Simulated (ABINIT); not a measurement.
# Quasiparticle gap of AlP (P6_3mc) in ABINIT, part 3 of 3

Aim: the G0W0 gap of AlP (P6_3mc) on LDA, step by step.

ABINIT 10.8.3; LDA and many-body steps on it, plane waves. Known limits of the many-body steps: not at the basis limit; coarse k mesh.

So far. Step 4 (Empty states on the mesh, 3×3×2 mesh, 465 bands): On this mesh the gap is 2.102 eV. The earlier step found 1.808 eV, so this mesh misses an edge. Step 5 (Screening, 3×3×2 mesh, 457 bands, screening to 244.9 eV): Local fields lower ε∞ by 13 %. On a Γ-centred mesh this coarse the value itself is usually too large, while a short band sum pulls it down.

## Step 6: Self-energy, 3×3×2 mesh, 457 bands, screening to 244.9 eV

The self-energy is evaluated for the states that the input lists, and the levels follow from it, in one-shot runs by the linearised quasiparticle equation.

This step: G0W0 on LDA, plane waves, norm-conserving pseudopotentials.

run.abi

```
acell 3*1.0 Angstrom
rprim 
  3.863482788917 0.000000000021 0.000000000000
  -1.931741394477 3.345874242275 0.000000000000
  0.000000000000 0.000000000000 6.341443150000
ntypat 2
znucl 13 15
natom 4
typat 1 1 2 2
xred 
  0.333333333333 0.666666666667 0.000069000000
  0.666666666667 0.333333333333 0.500069000000
  0.333333333333 0.666666666667 0.374931000000
  0.666666666667 0.333333333333 0.874931000000
pp_dirpath "pseudos"
pseudos "Al.upf, P.upf"
ecut 18
ngkpt 3 3 2
nshiftk 1
shiftk 0 0 0
kptopt 1
chksymbreak 0
istwfk *1
occopt 1
irdwfk 1
optdriver 4
nband 457
gwcalctyp 0
ecutsigx 18
symsigma 1
nkptgw 6
kptgw 
  0.0000000000 0.0000000000 0.0000000000
  0.3333333333 0.0000000000 0.0000000000
  0.3333333333 0.3333333333 0.0000000000
  0.0000000000 0.0000000000 0.5000000000
  0.3333333333 0.0000000000 0.5000000000
  0.3333333333 0.3333333333 0.5000000000
bdgw 
  1 22
  1 22
  1 22
  1 22
  1 22
  1 22
ecuteps 9
irdscr 1
ppmodel 1
indata_prefix "in"
outdata_prefix "out"
tmpdata_prefix "tmp"
```

Launch:

```sh
> OMP_NUM_THREADS=1 mpirun -n 4 abinit run.abi > log
```

Numbers of over 12 decimals in the logs are rounded to 6 here.

The log of the run:

```text
.Version 10.8.3 of ABINIT. v10.8.2 released Aug 2026.

 Symmetries : space group P6_3 m c (#186); Bravais hP (primitive hexag.)
[... echo of the input left out ...]
== DATASET  1 ==================================================================
-   mpi_nproc: 4, omp_nthreads: 1 (-1 if OMP is not activated)

--- !DatasetInfo
iteration_state: {dtset: 1, }
dimensions: {natom: 4, nkpt: 6, mband: 457, nsppol: 1, nspinor: 1, nspden: 1, mpw: 2040, }
cutoff_energies: {ecut:  18.0, pawecutdg:  -1.0, }
electrons: {nelect:   1.60000000E+01, charge:   0.00000000E+00, occopt:   1.00000000E+00, tsmear:   1.00000000E-02, }

 SIGMA: Calculation of the GW corrections

 Based on a program developped by R.W. Godby, V. Olevano, G. Onida, and L. Reining.
 Incorporated in ABINIT by V. Olevano, G.-M. Rignanese, and M. Torrent.
.Using double precision arithmetic ; gwpc =  8

[... cell and pseudopotentials left out ...]
--------------------------------------------------------------------------------

 ==== K-mesh for the wavefunctions ====
 Number of points in the irreducible wedge :     6
[... list of points left out ...]
 Together with 12 symmetry operations and time-reversal symmetry
 yields    18 points in the full Brillouin Zone.

 ==== Q-mesh for screening function ====
 Number of points in the irreducible wedge :     6
[... list of points left out ...]
 Together with 12 symmetry operations and time-reversal symmetry
 yields    18 points in the full Brillouin Zone.

 vcoul_init : cutoff-mode = AUXILIARY_FUNCTION
 q-points for optical limit:   1
     1)      0.000010    0.000020    0.000030
 setmesh: FFT mesh size selected  =    27x   27x   48
          total number of points  =        34992

 Number of electrons calculated from density =   16.0000; Expected =   16.0000
 average of density, n =  0.028923
 r_s =    2.0209
 omega_plasma =   16.4051 [eV]

 === KS Band Gaps ===
  >>>> For spin  1
   Minimum direct gap =   2.2566 [eV], located at k-point      :   0.0000  0.0000  0.0000
   Fundamental gap    =   2.1020 [eV], Top of valence bands at :   0.0000  0.0000  0.0000
                                       Bottom of conduction at :   0.3333  0.3333  0.0000
 SIGMA fundamental parameters:
 PLASMON POLE MODEL  1
 number of plane-waves for SigmaX                 1985
 number of plane-waves for SigmaC and W            701
 number of plane-waves for wavefunctions          1985
 number of bands                                   457
 number of independent spin polarizations            1
 number of spinorial components                      1
 number of k-points in IBZ                           6
 number of q-points in IBZ                           6
 number of symmetry operations                      12
 number of k-points in BZ                           18
 number of q-points in BZ                           18
 number of frequencies for dSigma/dE                 9
 frequency step for dSigma/dE [eV]                0.25
 number of omega for Sigma on real axis              0
 max omega for Sigma on real axis  [eV]           0.00
 zcut for avoiding poles [eV]                     0.10

 EPSILON^-1 parameters (SCR file):
 dimension of the eps^-1 matrix on file            701
 dimension of the eps^-1 matrix used               701
 number of plane-waves for wavefunctions          1985
 number of bands                                   457
 number of q-points in IBZ                           6
 number of frequencies                               2
 number of real frequencies                          1
 number of imag frequencies                          1

 matrix elements of self-energy operator (all in [eV])

 Perturbative Calculation

--- !SelfEnergy_ee
iteration_state: {dtset: 1, }
kpoint     : [   0.000,    0.000,    0.000, ]
spin       : 1
KS_gap     :    2.257
QP_gap     :    3.276
Delta_QP_KS:    1.019
data: !SigmaeeData |
     Band     E0 <VxcDFT>   SigX SigC(E0)      Z dSigC/dE  Sig(E)    E-E0       E
        1  -7.460 -11.067 -18.132   7.036   0.559  -0.788 -11.083  -0.017  -7.477
        2  -5.782 -11.756 -18.188   5.956   0.607  -0.649 -12.045  -0.289  -6.072
        3  -1.537  -9.952 -14.158   3.233   0.719  -0.391 -10.651  -0.699  -2.236
        4   3.193 -11.472 -14.143   1.633   0.761  -0.314 -12.262  -0.790   2.402
        5   3.193 -11.472 -14.143   1.633   0.761  -0.314 -12.262  -0.790   2.402
        6   4.010 -11.775 -13.733   1.075   0.767  -0.303 -12.453  -0.678   3.332
        7   4.125 -11.863 -14.118   1.272   0.765  -0.307 -12.615  -0.752   3.373
        8   4.125 -11.863 -14.118   1.272   0.765  -0.307 -12.615  -0.752   3.373
        9   6.382  -9.607  -5.102  -4.163   0.783  -0.277  -9.339   0.268   6.650
       10   7.173 -10.176  -5.506  -4.417   0.778  -0.285  -9.979   0.197   7.370
[...]
--- !SelfEnergy_ee
iteration_state: {dtset: 1, }
kpoint     : [   0.333,    0.000,    0.000, ]
spin       : 1
KS_gap     :    2.811
QP_gap     :    3.833
Delta_QP_KS:    1.023
data: !SigmaeeData |
     Band     E0 <VxcDFT>   SigX SigC(E0)      Z dSigC/dE  Sig(E)    E-E0       E
[...]
--- !SelfEnergy_ee
iteration_state: {dtset: 1, }
kpoint     : [   0.333,    0.333,    0.000, ]
spin       : 1
KS_gap     :    4.560
QP_gap     :    5.523
Delta_QP_KS:    0.964
data: !SigmaeeData |
     Band     E0 <VxcDFT>   SigX SigC(E0)      Z dSigC/dE  Sig(E)    E-E0       E
[...]
--- !SelfEnergy_ee
iteration_state: {dtset: 1, }
kpoint     : [   0.000,    0.000,    0.500, ]
spin       : 1
KS_gap     :    3.589
QP_gap     :    4.633
Delta_QP_KS:    1.043
data: !SigmaeeData |
     Band     E0 <VxcDFT>   SigX SigC(E0)      Z dSigC/dE  Sig(E)    E-E0       E
[...]
--- !SelfEnergy_ee
iteration_state: {dtset: 1, }
kpoint     : [   0.333,    0.000,    0.500, ]
spin       : 1
KS_gap     :    3.917
QP_gap     :    4.919
Delta_QP_KS:    1.002
data: !SigmaeeData |
     Band     E0 <VxcDFT>   SigX SigC(E0)      Z dSigC/dE  Sig(E)    E-E0       E
[...]
--- !SelfEnergy_ee
iteration_state: {dtset: 1, }
kpoint     : [   0.333,    0.333,    0.500, ]
spin       : 1
KS_gap     :    4.227
QP_gap     :    5.205
Delta_QP_KS:    0.979
data: !SigmaeeData |
     Band     E0 <VxcDFT>   SigX SigC(E0)      Z dSigC/dE  Sig(E)    E-E0       E
[...]
18  12.515  -9.721  -3.836  -5.615   0.744  -0.345  -9.521   0.200  12.716
       19  16.227 -10.007  -3.514  -6.473   0.697  -0.434  -9.993   0.014  16.241
       20  16.227 -10.007  -3.514  -6.473   0.697  -0.434  -9.993   0.014  16.241
       21  17.394 -10.665  -3.808  -6.811   0.682  -0.466 -10.634   0.031  17.425
       22  17.394 -10.665  -3.808  -6.811   0.682  -0.466 -10.634   0.031  17.425

 New Fermi energy :        1.804176E-01 Ha ,    4.909414E+00 eV
 New Exchange energy :    -4.382492E+00 Ha ,   -1.192537E+02 eV

 === QP Band Gaps ===
  >>>> For spin  1
   Minimum direct gap =   3.2761 [eV], located at k-point      :   0.0000  0.0000  0.0000
   Fundamental gap    =   3.0720 [eV], Top of valence bands at :   0.0000  0.0000  0.0000
                                       Bottom of conduction at :   0.3333  0.3333  0.0000

== END DATASET(S) ==============================================================
================================================================================

 -outvars: echo values of variables after computation  --------
           etotal      0.0000000000E+00
            nband         457
             nkpt           6
          spgroup         186
 [... the other variables as echoed above ...]

 Calculation completed.
```

It took 48 min on 4 MPI ranks of Arm Neoverse V1, shared host; peak memory 2.2 GiB; 3.2 h of CPU time.

This step gave:

```yaml
g0w0_gap_on_the_mesh: 3.072 eV
starting_gap_on_the_mesh: 2.102 eV
k_of_the_valence_top: 0, 0, 0
k_of_the_conduction_bottom: 0.3333, 0.3333, 0
z_at_the_valence_top: 0.765
z_at_the_conduction_bottom: 0.796
least_direct_g0w0_gap_on_the_computed_points: 3.277 eV
```

The gap on the mesh goes from 2.10 eV to 3.07 eV, a correction of +0.97 eV. The start differs from the 1.81 eV found before because the two sample other k points.

Limits: finite bands, cutoff and mesh; coarse k mesh. v1 is the top filled band, c1 the lowest empty one. Levels before and after the correction, in eV, zero at the valence-band top of each column:

|  | conduction bottom | valence top |
| --- | --- | --- |
| Kohn-Sham | 2.10 | 0.00 |
| G0W0 | 3.07 | 0.00 |

|  | level | energy (eV) |
| --- | --- | --- |
| Kohn-Sham | Γ v3 | -0.115 |
| Kohn-Sham | Γ v2-v1 | 0.000 |
| Kohn-Sham | Γ c1 | 2.257 |
| Kohn-Sham | Γ c2 | 3.048 |
| Kohn-Sham | Γ c3 | 4.152 |
| Kohn-Sham | (0.333 0.333 0) v3-v2 | -2.624 |
| Kohn-Sham | (0.333 0.333 0) v1 | -2.458 |
| Kohn-Sham | (0.333 0.333 0) c1 | 2.102 |
| Kohn-Sham | (0.333 0.333 0) c2-c3 | 6.008 |
| G0W0 | Γ v3 | -0.041 |
| G0W0 | Γ v2-v1 | 0.000 |
| G0W0 | Γ c1 | 3.277 |
| G0W0 | Γ c2 | 3.997 |
| G0W0 | Γ c3 | 5.152 |
| G0W0 | (0.333 0.333 0) v3-v2 | -2.571 |
| G0W0 | (0.333 0.333 0) v1 | -2.451 |
| G0W0 | (0.333 0.333 0) c1 | 3.072 |
| G0W0 | (0.333 0.333 0) c2-c3 | 6.990 |

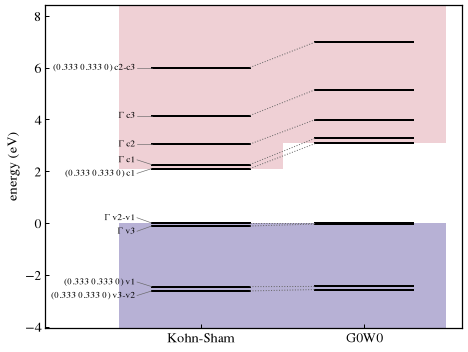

Levels before and after the correction. Shaded: valence and conduction bands.

## Step 7: Where the time went

Times are wall times on 4 MPI ranks of Arm Neoverse V1, shared host, good to a factor of about two.

| step | time | share | memory (GiB) |
| --- | --- | --- | --- |
| ground state | 7.8 s | 0 % | 0.27 |
| bands along the symmetry lines | 12 s | 0 % | 0.28 |
| empty states on the mesh | 18 s | 1 % | 1.1 |
| screening | 85 s | 3 % | 1.5 |
| self-energy | 48 min | 96 % | 2.2 |

## Step 8: Summary of results

```yaml
lda_gap: 1.81 eV, indirect
g0w0_gap_on_the_mesh: 3.07 eV
g0w0_gap_over_the_zone_rigid_shift: 2.78 eV
gw_settings: 3×3×2 mesh, 457 bands, screening to 244.9 eV, Godby-Needs plasmon pole
known_limits: not at the basis limit; coarse k mesh
```

G0W0 moves the gap on the mesh from 2.10 eV to 3.07 eV (+0.97 eV), with Z of 0.77 and 0.80 at the edges. The mesh misses the band edges by 0.29 eV in all; a rigid shift gives 2.78 eV for the zone. Local fields lower the RPA ε∞ on this mesh from 13.59 to 11.88; a Γ-centred mesh this coarse tends to raise both, most where the direct gap is narrow, while a short band sum lowers them. The dearest step here is «self-energy». Bands and cutoff are finite, so the gap is not at the basis limit. The miss can reach some tenths of an eV and take either sign; the mesh is an error of its own. A denser mesh or path gives a starting gap of 1.81 eV: the GW mesh misses a band edge, so its gaps are not the fundamental one. The 3×3×2 mesh is coarse for this cell, which bears on the long-range parts of exchange and screening.

[Paths, hosts, dates, memory and timing lines, banners, echoed tables and standing remarks are left out of the program output.]

[Logs are printed without paths, hosts, clocks, repeated set-up lines and the standing remarks that a program may print on its own settings, such as how far it seeks lower states.]

[Runs of the session that timed out or met a known fault of the program may be left out.]

[Hosts, paths, dates, database ids (printed as entryN), source tags and the programs' standing remarks are cut or masked in the printed files.]

[G0W0 gaps are taken among the corrected bands and points alone; a level outside them can change the order at an edge.]

[Where the unnamed code stands beside ABINIT at settings called matched, ABINIT's density can come from a denser mesh and the files from another edition; pairs whose starting gaps differed by over 0.03 eV were left out, so agreement reads better than it is.]
